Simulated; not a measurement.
# BaO: density of states around the gap, and what it means for S

BaO (space group Fm3̄m, No. 225), with a = 5.500 Å. The bands were computed in Quantum ESPRESSO with PBE on 18 × 18 × 18 k-points. The curves assume rigid bands and one relaxation time τ for all carriers.

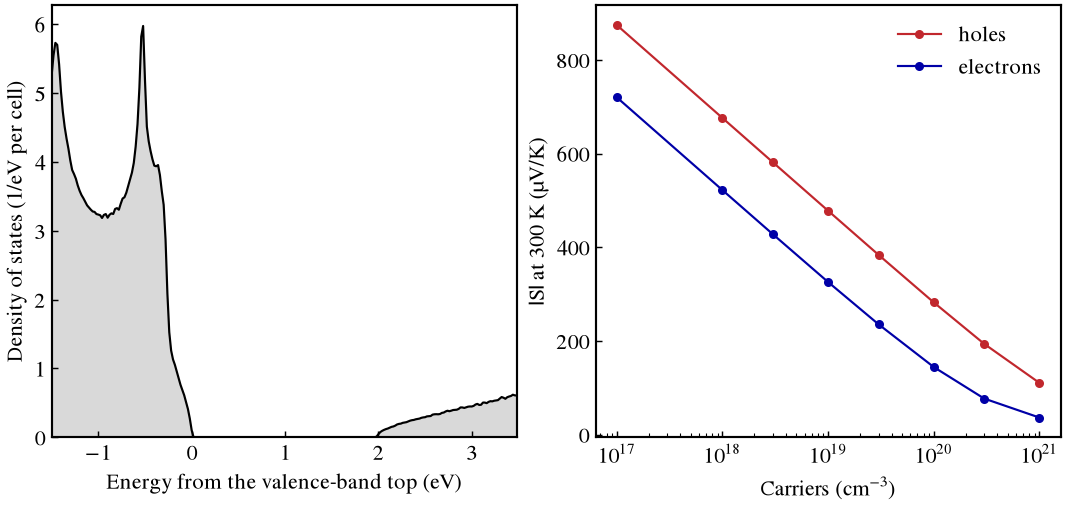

The computed gap is 1.98 eV; gaps from PBE are as a rule too small. Within 0.3 eV of the edges of the gap the cell has 0.33 states below and 0.042 above, both spins counted. Where an edge holds more states, the same number of carriers leaves the Fermi level further out of the band, so |S| is larger for holes: 282 against 144 µV/K for electrons at 10²⁰ cm⁻³.

Wall times in the study that this comes from, which may hold more runs than are used here (Quantum ESPRESSO's pw.x, PBE, BaO, 2 atoms, cutoff 84 Ry), all on 4 MPI ranks of Intel Xeon Platinum 8375C at 2.90GHz (Ice Lake), shared host:

| run | k-mesh | dense mesh | wall time |
| --- | --- | --- | --- |
| SCF | 8×8×8 | – | 9.2 s |
| states at fixed density | 18×18×18 | 18×18×18 | 70 s |
| bands at fixed density | – | – | 61 s |

Each time is that of one step. Some steps read the files of earlier runs, which need not all be listed here.

[This study's Quantum ESPRESSO runs used version 7.5.]
